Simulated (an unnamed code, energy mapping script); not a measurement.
# MnS (Browneite): exchange against U, a fit and a prediction

The largest fitted coupling of MnS (Browneite) was obtained at several values of U. Fit a simple law to all rows but one, and predict the row left out.

Calculated with the unnamed code; PBE+U; plane waves, U on orthogonalised atomic orbitals unless named otherwise, collinear spin, no spin–orbit coupling.

**1. Starting point**

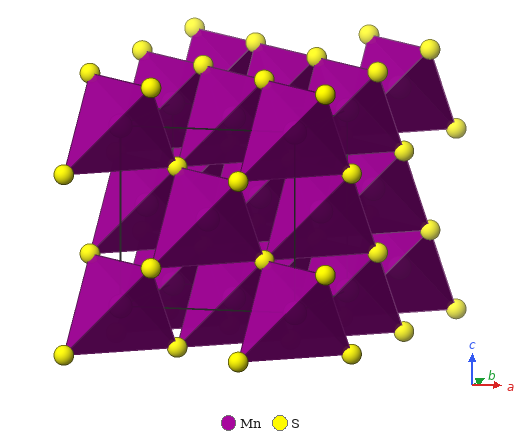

The starting structure, seen slightly off an axis (manganese purple, sulfur yellow). 1×2×1 cells are drawn. This picture shows the conventional cell, with its axes. Some periodic images of atoms are drawn too.

As a file:

```cif
data_structure
_symmetry_space_group_name_H-M 'P 1'
_symmetry_Int_Tables_number 1
_cell_length_a 3.9598
_cell_length_b 3.9598
_cell_length_c 3.9598
_cell_angle_alpha 60.000
_cell_angle_beta 60.000
_cell_angle_gamma 60.000
_cell_volume 43.90
loop_
_atom_site_label
_atom_site_type_symbol
_atom_site_fract_x
_atom_site_fract_y
_atom_site_fract_z
_atom_site_occupancy
Mn1 Mn 0.00000 0.00000 0.00000 1
S2 S 0.25000 0.25000 0.25000 1
```

**2. One run of the series**

input.yaml reads:

```yaml
crystal:
  lattice:
    - [0.0, -2.8, -2.8]
    - [0.0, 2.8, -2.8]
    - [5.6, 0.0, 0.0]
  atoms:
    - { symbol: Mn, position: [0.5, 0.5, 0.5], spin: 4.5 }
    - { symbol: Mn, position: [0.0, 0.0, 0.0], spin: -4.5 }
    - { symbol: S, position: [0.0, 0.5, 0.75] }
    - { symbol: S, position: [0.5, 0.0, 0.25] }
magnetization:
  spin_polarized: true
kpoints:
  mp_grid: { grid: [7, 7, 5] }
hamiltonian:
  xc: pbe
  hubbard:
    sites:
      - { species: Mn, l: d, u_eff: 1.32 }
      - { site: 0, l: d, u_eff: 1.32, starting_ns: [{ spin: up, occupation_matrix: mn1_major }, { spin: down, occupation_matrix: mn1_minor }] }
      - { site: 1, l: d, u_eff: 1.32, starting_ns: [{ spin: up, occupation_matrix: mn1_minor }, { spin: down, occupation_matrix: mn1_major }] }
    projectors: ortho-atomic
    occupation_matrices:
      mn1_major:
        matrix:
          - [0.995, 0.0, 0.0, 0.0, 0.0]
          - [0.0, 0.99, 0.0, 0.0, 0.0]
          - [0.0, 0.0, 0.99, 0.0, 0.0]
          - [0.0, 0.0, 0.0, 0.995, 0.0]
          - [0.0, 0.0, 0.0, 0.0, 0.99]
      mn1_minor:
        matrix:
          - [0.034, 0.0, 0.0, 0.0, 0.0]
          - [0.0, 0.103, 0.0, 0.0, 0.0]
          - [0.0, 0.0, 0.103, 0.0, 0.0]
          - [0.0, 0.0, 0.0, 0.034, 0.0]
          - [0.0, 0.0, 0.0, 0.0, 0.103]
scf:
  occupations: { method: fermi_dirac, width: 0.05 }
output:
  eigenvalues: true
  write_density: true
  write_potential: true
  elf: true
  volumetric_format: npy
```

On the command line:

```bash
$ dft run input.yaml --threads 4 --pin off --max-ram 8192MiB --backend cpu --events-out ev --progress --plain --runs-dir out
```

Numbers of over 12 decimals in the logs are rounded to 6 here.

Log:

```text
Engine: dft, aarch64-unknown-linux-gnu
Pseudopotentials: kind: paw
Pseudopotential: Mn, paw, valence charge 15, recommended cutoff 420 eV (normal), Mn.paw
Pseudopotential: S, paw, valence charge 6, recommended cutoff 420 eV (normal), S.paw
Functional definition: PBE
  parameter kappa = 0.804
  parameter beta = 0.066725
  exchange = pbe_x(kappa = kappa, mu = beta*pi^2/3)
[...]
k-point 0 ↑: bands = [... 17 lower, 4.0666, 5.7118, 6.2602, 6.2602, 8.6007, 9.0224, 9.0528, 9.3526, ... 6 higher]
  k-point 1 ↑: bands = [... 17 lower, 4.0667, 5.6267, 6.2924, 6.2924, 8.7875, 9.0188, 9.0503, 9.8226, ... 6 higher]
  k-point 2 ↑: bands = [... 17 lower, 4.0734, 5.5349, 6.3477, 6.3477, 8.9186, 9.0464, 9.3964, 9.8751, ... 6 higher]
  k-point 29 ↓: bands = [... 17 lower, 4.1939, 4.5331, 4.7630, 4.9863, 8.5786, 8.5963, 9.1005, 9.1933, ... 6 higher]
Occupation matrices written to <dir>
[key lines of the parts left out:]
SCF converged after 12 iterations
Magnetization: -0.0000 μB (21.0000 up, 21.0000 down)
Free energy (F): -9603.562843 eV
Fermi energy:    7.369912 eV
```

Wall time 7.6 s (4 threads of Arm Neoverse V1, shared host); peak memory 0.44 GiB; 28 s of CPU time.

At each step 4 orders with opposed moments are measured from the parallel order and fitted to E = −Σ J e·e over ordered pairs of unit vectors. The series follows the Mn–Mn pairs, 3.96 Å apart in the run shown.

**3. The series**

| U (eV) | J (meV) | largest moment (μB) |
| --- | --- | --- |
| 1.32 | -13.1 | 4.26 |
| 2.64 | -9.29 | 4.31 |
| 4.4 | ? | ? |
| 5.6 | -4.37 | 4.40 |
| 8 | -2.33 | 4.44 |

Wanted: J at U = 4.4.

**4. The fit**

The simplest form of superexchange, t²/(U + Δ), with Δ an offset, makes 1/|J| a straight line in U. Fitted as straight lines, ln|J| holds these rows better than 1/|J|, so take it as an empirical form: ln|J| = a + b U.

| x | y | x − x̄ | y − ȳ | fit |
| --- | --- | --- | --- | --- |
| 1.32 | 2.573 | -3.07 | 0.792 | 2.572 |
| 2.64 | 2.229 | -1.75 | 0.448 | 2.232 |
| 5.6 | 1.475 | 1.21 | -0.306 | 1.468 |
| 8 | 0.8459 | 3.61 | -0.935 | 0.8493 |

With x̄ = 4.39 and ȳ = 1.781, least squares gives b = Σ(x − x̄)(y − ȳ)/Σ(x − x̄)² = -0.2580 and a = ȳ − b x̄ = 2.913. At x = 4.4 the line gives y = 1.778, so J = -5.92 meV.

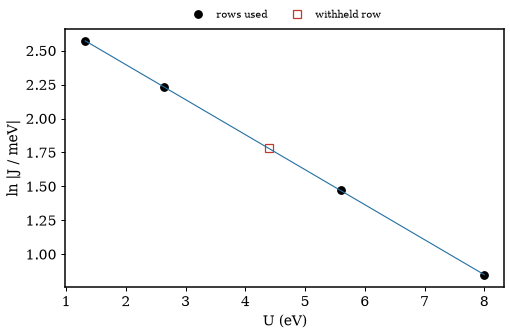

The straight-line fit, with the withheld step beside it.

**5. Outcome**

| Item | Value |
| --- | --- |
| J predicted by the fit | -5.92 meV |
| J of the withheld step | -5.93 meV |

In words: The fit predicts -5.92 meV and the withheld step gave -5.93 meV, a miss of 0.01 meV. The line holds the rows used within 1 % of the largest J. J shrinks by a factor of 1.29 for each eV of U on average over this range. The series was picked because its coupling changes steadily.

[Logs and program files are shortened in this print: banners, set-up blocks, solver, clock and traceback lines can be left out without a mark of their own.]

[Logs are printed without paths, hosts, clocks, repeated set-up lines and the standing remarks that a program may print on its own settings, such as how far it seeks lower states.]

[Hosts, paths, dates, database ids (printed as entryN), source tags and the programs' standing remarks are cut or masked in the printed files.]

[Where a cell is said to come from a database of computed structures, the database is the Materials Project.]
